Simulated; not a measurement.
**SiH₄ (singlet): correlated methods under varied settings at scale of all distances = 1.288**

Aim: run SiH₄ (singlet) at one geometry under a spread of methods and options, and see what each costs and gives.

The runs use an electronic-structure code, Gaussian basis; the settings change from run to run.

13 further runs of the same task are left out: 2 for a known fault of the program, 8 that didn't finish, 3 set aside as unsound or not needed.

### 1 What is computed

The geometry derives from a PBE0/def2-TZVP stationary point (not a proven minimum). All distances are scaled together.

5 atoms, charge 0, spin multiplicity 1.

Atoms are counted from 1 here; the program's logs count them from 0.

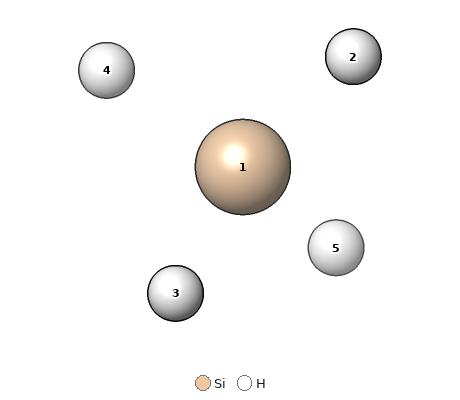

The structure; silicon light orange, hydrogen white; atoms are numbered from 1 in the order of the file.

Geometry (Å):

| atom | x (Å) | y (Å) | z (Å) |
| --- | --- | --- | --- |
| Si1 | 0.0000 | 0.0000 | 0.0000 |
| H2 | 1.1023 | 1.1061 | 1.1036 |
| H3 | -1.1071 | -1.1005 | 1.1044 |
| H4 | -1.1009 | 1.1019 | -1.1092 |
| H5 | 1.1057 | -1.1075 | -1.0988 |

### 2 HF/def2-mTZVP

in.yaml

```yaml
crystal:
  periodic: [false, false, false]
  atoms:
    - {symbol: Si, position_ang: [0.000000, 0.000000, 0.000000]}
    - {symbol: H, position_ang: [1.102335, 1.106064, 1.103598]}
    - {symbol: H, position_ang: [-1.107102, -1.100498, 1.104390]}
    - {symbol: H, position_ang: [-1.100893, 1.101929, -1.109160]}
    - {symbol: H, position_ang: [1.105659, -1.107494, -1.098827]}
basis:
  gaussian: {orbitals: def2-mTZVP}
magnetization: {spin_polarized: false}
hamiltonian: {xc: hf}
output: {orbitals: {seedname: orbitals}}
```

Started as:

```console
$ dft run in.yaml --threads 1 --pin off --events-out ev --progress --plain --max-ram 2393MiB
```

What it wrote:

```text
Functional definition: HF
  name "HF"
  cite "Fock, Z. Phys. 61, 126 (1930) doi:10.1007/BF01340294"
  parent pbe
  exchange = exact_x
  correlation = 0
329 factors; integrals over basis functions are off by at most 4.5e-4 eV
mean field evaluation 1: about -7920.0776 eV, gradient 8.5e0 eV
mean field evaluation 2: about -7920.0775 eV, gradient 8.5e0 eV
mean field evaluation 4: about -7920.5463 eV, gradient 7.8e-1 eV
mean field evaluation 8: about -7920.5488 eV, gradient 4.6e-6 eV
mean field -7920.54881113 eV, -291.0748000682 hartree, gradient 4.8e-6 eV, S^2 0.000000; 0 other end points of the search recorded, 0 dependent functions left out
reference -7920.54881113 eV, -291.0748000682 hartree; 9, 9 occupied and 25, 25 virtual orbitals, 329 factors
Total energy: -7920.54881113 eV, -291.0748000682 hartree
```

Wall time 0.09 s (1 thread of Intel Xeon 6975P-C, shared host).

### 3 NEVPT4(SD)(2,3)/def2-mTZVP

in.yaml: that of step 2 with these lines changed.

```diff
@@ -10,4 +10,3 @@
   gaussian: {orbitals: def2-mTZVP}
-magnetization: {spin_polarized: false}
-hamiltonian: {xc: hf}
-output: {orbitals: {seedname: orbitals}}
+correlation: {method: fic_nevpt4_sd, electrons: outside_noble_gas, active_space: {window: {electrons: 2, orbitals: 3}}}
+accuracy: high
```

Launched as before.

What it wrote:

```text
Functional definition: HF
  name "HF"
  cite "Fock, Z. Phys. 61, 126 (1930) doi:10.1007/BF01340294"
  parent pbe
  exchange = exact_x
  correlation = 0
662 factors; integrals over basis functions are off by at most 7.3e-9 eV
mean field evaluation 1: about -7920.0758 eV, gradient 8.5e0 eV
mean field evaluation 2: about -7920.0768 eV, gradient 8.5e0 eV
mean field evaluation 4: about -7920.5462 eV, gradient 7.8e-1 eV
mean field evaluation 8: about -7920.5488 eV, gradient 6.2e-8 eV
mean field -7920.54884641 eV, -291.0748013646 hartree, gradient 2.5e-8 eV, S^2 0.000000; 0 other end points of the search recorded, 0 dependent functions left out
reference -7920.54884641 eV, -291.0748013646 hartree; 9, 9 occupied and 25, 25 virtual orbitals, 662 factors
state -7921.27696475 eV, -291.1015592203 hartree
state -7921.27696475 eV, -291.1015592203 hartree; corrected -7924.27674178 eV, -291.2117989927 hartree
Total energy: -7924.27674178 eV, -291.2117989927 hartree
```

Wall time 0.69 s (1 thread of Intel Xeon 6975P-C, shared host).

From the report: 9 determinants; active occupations 1.93, 0.06, 0.00.

### 4 CCSDT on RHF/STO-3G

in.yaml: that of step 3 with these lines changed.

```diff
@@ -9,4 +9,4 @@
 basis:
-  gaussian: {orbitals: def2-mTZVP}
-correlation: {method: fic_nevpt4_sd, electrons: outside_noble_gas, active_space: {window: {electrons: 2, orbitals: 3}}}
-accuracy: high
+  gaussian: {orbitals: STO-3G}
+magnetization: {spin_polarized: false}
+correlation: {method: ccsdt, electrons: outside_noble_gas}
```

Launched as before.

What it wrote:

```text
Functional definition: HF
  name "HF"
  cite "Fock, Z. Phys. 61, 126 (1930) doi:10.1007/BF01340294"
  parent pbe
  exchange = exact_x
  correlation = 0
200 factors; integrals over basis functions are off by at most 2.4e-8 eV
mean field evaluation 1: about -7825.2753 eV, gradient 1.4e1 eV
mean field evaluation 2: about -7825.2546 eV, gradient 1.4e1 eV
mean field evaluation 4: about -7826.3069 eV, gradient 9.5e-1 eV
mean field evaluation 8: about -7826.3127 eV, gradient 3.4e-5 eV
mean field evaluation 16: about -7826.3127 eV, gradient 9.2e-4 eV
mean field -7826.31269623 eV, -287.6116867211 hartree, gradient 1.3e-6 eV, S^2 0.000000; 1 other end points of the search recorded, 0 dependent functions left out
5 core orbitals not correlated: weight in the atoms' cores, before any rotation towards them, 1.000 or more for the frozen orbitals, at most 0.000 for the correlated occupied ones
reference -7826.31269623 eV, -287.6116867211 hartree; 4, 4 occupied and 4, 4 virtual orbitals, 200 factors
second order -2.41014564 eV of doubles, -0.00000000 eV of singles
cycle   1  -3.27658805 eV  change   -8.7e-1 eV  update   1.1e-1
cycle   2  -3.94991710 eV  change   -6.7e-1 eV  update   5.0e-2
cycle   3  -3.97113641 eV  change   -2.1e-2 eV  update   7.5e-3
cycle   4  -3.99254308 eV  change   -2.1e-2 eV  update   3.7e-3
cycle   5  -3.99103954 eV  change    1.5e-3 eV  update   7.7e-4
cycle   6  -3.98868021 eV  change    2.4e-3 eV  update   4.5e-4
cycle   7  -3.98899119 eV  change   -3.1e-4 eV  update   7.9e-5
cycle   8  -3.98872679 eV  change    2.6e-4 eV  update   3.6e-5
cycle   9  -3.98886742 eV  change   -1.4e-4 eV  update   1.2e-5
cycle  10  -3.98880466 eV  change    6.3e-5 eV  update   7.7e-6
cycle  11  -3.98880941 eV  change   -4.7e-6 eV  update   6.8e-7
cycle  12  -3.98880857 eV  change    8.4e-7 eV  update   2.7e-7
cycle  13  -3.98880818 eV  change    3.9e-7 eV  update   1.0e-7
Total energy: -7830.30150441 eV, -287.7582727179 hartree
```

Wall time 0.18 s (1 thread of Intel Xeon 6975P-C, shared host).

From the report: correlation -3.9888 eV; T1 0.007; largest double amplitude 0.11.

### 5 HF/aug-cc-pVDZ

in.yaml: that of step 4 with these lines changed.

```diff
@@ -9,4 +9,5 @@
 basis:
-  gaussian: {orbitals: STO-3G}
+  gaussian: {orbitals: aug-cc-pVDZ}
 magnetization: {spin_polarized: false}
-correlation: {method: ccsdt, electrons: outside_noble_gas}
+hamiltonian: {xc: hf}
+output: {forces: true, orbitals: {seedname: orbitals}}
```

Launched as before.

What it wrote:

```text
Functional definition: HF
  name "HF"
  cite "Fock, Z. Phys. 61, 126 (1930) doi:10.1007/BF01340294"
  parent pbe
  exchange = exact_x
  correlation = 0
612 factors; integrals over basis functions are off by at most 9.7e-4 eV
mean field evaluation 1: about -7920.3705 eV, gradient 8.5e0 eV
mean field evaluation 2: about -7920.3699 eV, gradient 8.5e0 eV
mean field evaluation 4: about -7920.9260 eV, gradient 6.5e-1 eV
mean field evaluation 8: about -7920.9285 eV, gradient 3.1e-5 eV
mean field -7920.92847233 eV, -291.0887523598 hartree, gradient 3.1e-5 eV, S^2 0.000000; 0 other end points of the search recorded, 0 dependent functions left out
the calculation of the forces begins
reference -7920.92847233 eV, -291.0887523598 hartree; 9, 9 occupied and 54, 54 virtual orbitals, 612 factors
Total energy: -7920.92847233 eV, -291.0887523598 hartree
Atom 0 at     0.000000     0.000000     0.000000 Å, force    -0.000000    -0.000000     0.000003 eV/Å
Atom 1 at     1.102335     1.106064     1.103598 Å, force    -2.137803    -2.145034    -2.140252 eV/Å
Atom 2 at    -1.107102    -1.100498     1.104390 Å, force     2.147047     2.134241    -2.141788 eV/Å
Atom 3 at    -1.100893     1.101929    -1.109160 Å, force     2.135006    -2.137015     2.151038 eV/Å
Atom 4 at     1.105659    -1.107494    -1.098827 Å, force    -2.144250     2.147809     2.130999 eV/Å
Dipole moment:     0.000000    -0.000000    -0.000000 e Å
```

Run time: 0.3 s. Hardware: 1 thread of Intel Xeon 6975P-C, shared host.

### 6 NEVPT2(2,4)/cc-pVDZ

in.yaml: that of step 5 with these lines changed.

```diff
@@ -9,5 +9,5 @@
 basis:
-  gaussian: {orbitals: aug-cc-pVDZ}
-magnetization: {spin_polarized: false}
-hamiltonian: {xc: hf}
-output: {forces: true, orbitals: {seedname: orbitals}}
+  gaussian: {orbitals: cc-pVDZ}
+correlation: {method: sc_nevpt2, electrons: outside_noble_gas, active_space: {window: {electrons: 2, orbitals: 4}, states: [{multiplicity: 1, weights: [0.5, 1, 1]}], root: 2}}
+accuracy: high
+scf: {lower_state_search: off}
```

Same command.

What it wrote:

```text
Functional definition: HF
  name "HF"
  cite "Fock, Z. Phys. 61, 126 (1930) doi:10.1007/BF01340294"
  parent pbe
  exchange = exact_x
  correlation = 0
these checks for a lower state are left out or cut short: stability, starts, cluster_reference, orbital_swaps, neighbouring_geometries, increment
802 factors; integrals over basis functions are off by at most 2.9e-9 eV
mean field evaluation 1: about -7920.4010 eV, gradient 8.6e0 eV
mean field evaluation 2: about -7920.4033 eV, gradient 8.6e0 eV
mean field evaluation 4: about -7920.8709 eV, gradient 6.8e-1 eV
mean field evaluation 8: about -7920.8730 eV, gradient 6.1e-5 eV
mean field -7920.87301199 eV, -291.0867142301 hartree, gradient 5.1e-9 eV, S^2 0.000000; 0 other end points of the search recorded, 0 dependent functions left out
reference -7920.87301199 eV, -291.0867142301 hartree; 9, 9 occupied and 29, 29 virtual orbitals, 802 factors
state -7921.24489729 eV, -291.1003807629 hartree
state -7914.16544045 eV, -290.8402155225 hartree
state -7913.38119297 eV, -290.8113949592 hartree
state -7921.24489729 eV, -291.1003807629 hartree; corrected -7924.43434301 eV, -291.2175907310 hartree
state -7914.16544045 eV, -290.8402155225 hartree; corrected -7917.48580388 eV, -290.9622366281 hartree
state -7913.38119297 eV, -290.8113949592 hartree; corrected -7916.69729743 eV, -290.9332595504 hartree
Total energy: -7916.69729743 eV, -290.9332595504 hartree
Checks for a lower state left out: stability, starts, cluster_reference, orbital_swaps, neighbouring_geometries, increment
```

Run time: 1.1 s. Hardware: 1 thread of Intel Xeon 6975P-C, shared host.

From the report: 16 determinants; active occupations (of the averaged states) 1.18, 0.40, 0.39, 0.03.

### 7 CASSCF(2,2)/def2-SVP

in.yaml

```yaml
crystal:
  periodic: [false, false, false]
  atoms:
    - {symbol: Si, position_ang: [0.000000, 0.000000, 0.000000]}
    - {symbol: H, position_ang: [1.102335, 1.106064, 1.103598]}
    - {symbol: H, position_ang: [-1.107102, -1.100498, 1.104390]}
    - {symbol: H, position_ang: [-1.100893, 1.101929, -1.109160]}
    - {symbol: H, position_ang: [1.105659, -1.107494, -1.098827]}
basis:
  gaussian: {orbitals: def2-SVP}
correlation: {active_space: {window: {electrons: 2, orbitals: 2}}}
output: {forces: true}
```

Same command.

What it wrote:

```text
Functional definition: HF
  name "HF"
  cite "Fock, Z. Phys. 61, 126 (1930) doi:10.1007/BF01340294"
  parent pbe
  exchange = exact_x
  correlation = 0
378 factors; integrals over basis functions are off by at most 9.2e-4 eV
mean field evaluation 1: about -7917.8644 eV, gradient 8.8e0 eV
mean field evaluation 2: about -7917.8646 eV, gradient 8.8e0 eV
mean field evaluation 4: about -7918.3073 eV, gradient 7.0e-1 eV
mean field evaluation 8: about -7918.3102 eV, gradient 4.4e-7 eV
mean field -7918.31021118 eV, -290.9925330373 hartree, gradient 5.2e-7 eV, S^2 0.000000; 0 other end points of the search recorded, 0 dependent functions left out
reference -7918.31021118 eV, -290.9925330373 hartree; 9, 9 occupied and 29, 29 virtual orbitals, 378 factors
state -7918.95566388 eV, -291.0162529867 hartree
the calculation of the forces begins
WARN: the results are in doubt because the forces break the atoms' symmetry
Total energy: -7918.95566388 eV, -291.0162529867 hartree
Atom 0 at     0.000000     0.000000     0.000000 Å, force     0.411322     0.408869    -0.410312 eV/Å
Atom 1 at     1.102335     1.106064     1.103598 Å, force    -2.176264    -2.183748    -2.204863 eV/Å
Atom 2 at    -1.107102    -1.100498     1.104390 Å, force     1.748287     1.737859    -1.744004 eV/Å
Atom 3 at    -1.100893     1.101929    -1.109160 Å, force     2.199522    -2.175535     2.189850 eV/Å
Atom 4 at     1.105659    -1.107494    -1.098827 Å, force    -2.182867     2.212556     2.169329 eV/Å
Dipole moment:    -0.031362    -0.031175     0.031285 e Å
In doubt: the forces break the atoms' symmetry
```

Run time: 0.24 s. Hardware: 1 thread of Intel Xeon 6975P-C, shared host.

From the report: 4 determinants; active occupations 1.94, 0.06. Mind the lines of doubt at the end of the log.

### 8 BCCD(T) on UHF/def2-TZVP

in.yaml: that of step 7 with these lines changed.

```diff
@@ -9,4 +9,5 @@
 basis:
-  gaussian: {orbitals: def2-SVP}
-correlation: {active_space: {window: {electrons: 2, orbitals: 2}}}
-output: {forces: true}
+  gaussian: {orbitals: def2-TZVP}
+magnetization: {spin_polarized: true, initial_magnetization: 0}
+correlation: {method: bccd_t, electrons: outside_noble_gas}
+scf: {lower_state_search: light}
```

Launched as before.

What it wrote:

```text
Functional definition: HF
  name "HF"
  cite "Fock, Z. Phys. 61, 126 (1930) doi:10.1007/BF01340294"
  parent pbe
  exchange = exact_x
  correlation = 0
430 factors; integrals over basis functions are off by at most 5.2e-4 eV
mean field evaluation 1: about -7920.5128 eV, gradient 6.4e0 eV
mean field evaluation 2: about -7920.5155 eV, gradient 6.4e0 eV
mean field evaluation 4: about -7921.0953 eV, gradient 7.1e-1 eV
mean field evaluation 8: about -7921.0989 eV, gradient 1.4e-4 eV
mean field evaluation 16: about -7919.7238 eV, gradient 5.5e0 eV
mean field -7921.09891654 eV, -291.0950160691 hartree, gradient 2.5e-6 eV, S^2 0.000000; 2 other end points of the search recorded, 0 dependent functions left out
5 core orbitals not correlated: weight in the atoms' cores, before any rotation towards them, 1.000 or more for the frozen orbitals, at most 0.000 for the correlated occupied ones
reference -7921.09891654 eV, -291.0950160691 hartree; 4, 4 occupied and 52, 52 virtual orbitals, 430 factors
second order -3.79374628 eV of doubles, -0.00000000 eV of singles
cycle   1  -4.49121455 eV  change   -7.0e-1 eV  update   8.2e-2
cycle   2  -4.82446409 eV  change   -3.3e-1 eV  update   3.4e-2
cycle   3  -4.86100006 eV  change   -3.7e-2 eV  update   9.3e-3
cycle   4  -4.85877125 eV  change    2.2e-3 eV  update   2.4e-3
cycle   5  -4.85858461 eV  change    1.9e-4 eV  update   6.6e-4
cycle   6  -4.85795242 eV  change    6.3e-4 eV  update   1.8e-4
cycle   7  -4.85800612 eV  change   -5.4e-5 eV  update   5.0e-5
cycle   8  -4.85803695 eV  change   -3.1e-5 eV  update   1.0e-5
cycle   9  -4.85802590 eV  change    1.1e-5 eV  update   3.9e-6
cycle  10  -4.85802889 eV  change   -3.0e-6 eV  update   1.7e-6
perturbative correction -0.17461369 eV, -0.0064169347 hartree
Total energy: -7926.13155911 eV, -291.2799622725 hartree
```

Wall time 1.4 s (1 thread of Intel Xeon 6975P-C, shared host).

From the report: ⟨S²⟩ of the determinant 0.000 (pure singlet: 0.00); correlation -5.0326 eV; largest double amplitude 0.06.

### 9 MP2 on RHF/6-31G

in.yaml: that of step 8 with these lines changed.

```diff
@@ -9,5 +9,4 @@
 basis:
-  gaussian: {orbitals: def2-TZVP}
-magnetization: {spin_polarized: true, initial_magnetization: 0}
-correlation: {method: bccd_t, electrons: outside_noble_gas}
-scf: {lower_state_search: light}
+  gaussian: {orbitals: 6-31G}
+magnetization: {spin_polarized: false}
+correlation: {method: mp2, electrons: valence}
```

Same command.

What it wrote:

```text
Functional definition: HF
  name "HF"
  cite "Fock, Z. Phys. 61, 126 (1930) doi:10.1007/BF01340294"
  parent pbe
  exchange = exact_x
  correlation = 0
268 factors; integrals over basis functions are off by at most 1.9e-4 eV
mean field evaluation 1: about -7919.0392 eV, gradient 6.3e0 eV
mean field evaluation 2: about -7919.0378 eV, gradient 6.3e0 eV
mean field evaluation 4: about -7919.3055 eV, gradient 5.1e-1 eV
mean field evaluation 8: about -7919.3077 eV, gradient 2.7e-7 eV
mean field -7919.30767275 eV, -291.0291890742 hartree, gradient 5.4e-6 eV, S^2 0.000000; 0 other end points of the search recorded, 0 dependent functions left out
5 core orbitals not correlated: weight in the atoms' cores, before any rotation towards them, 1.000 or more for the frozen orbitals, at most 0.000 for the correlated occupied ones
reference -7919.30767275 eV, -291.0291890742 hartree; 4, 4 occupied and 12, 12 virtual orbitals, 268 factors
second order -2.21377478 eV of doubles, -0.00000000 eV of singles
Total energy: -7921.52144754 eV, -291.1105437969 hartree
```

It took 0.09 s on 1 thread of Intel Xeon 6975P-C, shared host.

### 10 BCCD(T) on RHF/aug-cc-pVDZ

in.yaml: that of step 9 with these lines changed.

```diff
@@ -9,4 +9,5 @@
 basis:
-  gaussian: {orbitals: 6-31G}
+  gaussian: {orbitals: aug-cc-pVDZ}
 magnetization: {spin_polarized: false}
-correlation: {method: mp2, electrons: valence}
+correlation: {method: bccd_t, electrons: outside_noble_gas}
+output: {forces: true}
```

Same command.

What it wrote:

```text
Functional definition: HF
  name "HF"
  cite "Fock, Z. Phys. 61, 126 (1930) doi:10.1007/BF01340294"
  parent pbe
  exchange = exact_x
  correlation = 0
612 factors; integrals over basis functions are off by at most 9.7e-4 eV
mean field evaluation 1: about -7920.3705 eV, gradient 8.5e0 eV
mean field evaluation 2: about -7920.3699 eV, gradient 8.5e0 eV
mean field evaluation 4: about -7920.9260 eV, gradient 6.5e-1 eV
mean field evaluation 8: about -7920.9285 eV, gradient 1.8e-5 eV
mean field evaluation 16: about -7920.9285 eV, gradient 1.8e-6 eV
mean field -7920.92847233 eV, -291.0887523598 hartree, gradient 1.8e-6 eV, S^2 0.000000; 0 other end points of the search recorded, 0 dependent functions left out
5 core orbitals not correlated: weight in the atoms' cores, before any rotation towards them, 1.000 or more for the frozen orbitals, at most 0.000 for the correlated occupied ones
reference -7920.92847233 eV, -291.0887523598 hartree; 4, 4 occupied and 54, 54 virtual orbitals, 612 factors
second order -3.59286638 eV of doubles, -0.00000000 eV of singles
cycle   1  -4.32762072 eV  change   -7.3e-1 eV  update   8.1e-2
cycle   2  -4.67511822 eV  change   -3.5e-1 eV  update   3.4e-2
cycle   3  -4.69504986 eV  change   -2.0e-2 eV  update   7.5e-3
cycle   4  -4.69362944 eV  change    1.4e-3 eV  update   2.1e-3
cycle   5  -4.69331935 eV  change    3.1e-4 eV  update   6.3e-4
cycle   6  -4.69297288 eV  change    3.5e-4 eV  update   1.7e-4
cycle   7  -4.69296933 eV  change    3.5e-6 eV  update   4.8e-5
cycle   8  -4.69299658 eV  change   -2.7e-5 eV  update   1.5e-5
cycle   9  -4.69298471 eV  change    1.2e-5 eV  update   4.6e-6
cycle  10  -4.69298588 eV  change   -1.2e-6 eV  update   2.0e-6
perturbative correction -0.15494133 eV, -0.0056939890 hartree
the calculation of the forces begins
Total energy: -7925.77639954 eV, -291.2669103988 hartree
Atom 0 at     0.000000     0.000000     0.000000 Å, force    -0.000000    -0.000000     0.000002 eV/Å
Atom 1 at     1.102335     1.106064     1.103598 Å, force    -1.799744    -1.805832    -1.801806 eV/Å
Atom 2 at    -1.107102    -1.100498     1.104390 Å, force     1.807526     1.796745    -1.803099 eV/Å
Atom 3 at    -1.100893     1.101929    -1.109160 Å, force     1.797389    -1.799081     1.810886 eV/Å
Atom 4 at     1.105659    -1.107494    -1.098827 Å, force    -1.805172     1.808168     1.794016 eV/Å
Dipole moment:    -0.000000    -0.000000    -0.000000 e Å
```

Wall time 2.1 s (1 thread of Intel Xeon 6975P-C, shared host).

From the report: correlation -4.8479 eV; largest double amplitude 0.04.

### 11 All runs side by side

Where basis and cores are those of an earlier FCI/6-31G run (-7922.6924 eV), and the state is the same kind, the miss against it is given. † marks a result that the program doubts.

| level | correlated | functions | energy (eV) | from FCI (meV) | time |
| --- | --- | --- | --- | --- | --- |
| HF/def2-mTZVP |  | 34 | -7920.5488 |  | 0.09 s |
| NEVPT4(SD)(2,3)/def2-mTZVP | outside noble gas | 34 | -7924.2767 |  | 0.69 s |
| CCSDT on RHF/STO-3G | outside noble gas | 13 | -7830.3015 |  | 0.18 s |
| HF/aug-cc-pVDZ |  | 63 | -7920.9285 |  | 0.3 s |
| NEVPT2(2,4)/cc-pVDZ (excited root 2 of an average) | outside noble gas | 38 | -7916.6973 |  | 1.1 s |
| CASSCF(2,2)/def2-SVP † |  | 38 | -7918.9557 |  | 0.24 s |
| BCCD(T) on UHF/def2-TZVP | outside noble gas | 61 | -7926.1316 |  | 1.4 s |
| MP2 on RHF/6-31G | valence | 21 | -7921.5214 | 1170.9 | 0.09 s |
| BCCD(T) on RHF/aug-cc-pVDZ | outside noble gas | 63 | -7925.7764 |  | 2.1 s |

### 12 Outcome

```
quantity                              value
    runs                                  9
quickest              HF/def2-mTZVP, 0.09 s
 slowest  BCCD(T) on RHF/aug-cc-pVDZ, 2.1 s
```

In words: Total energies in different bases, with other cores or another treatment of relativity can't be set against each other. BCCD(T) on RHF/aug-cc-pVDZ took 24 times as long as HF/def2-mTZVP; the jobs differ in more than the method.
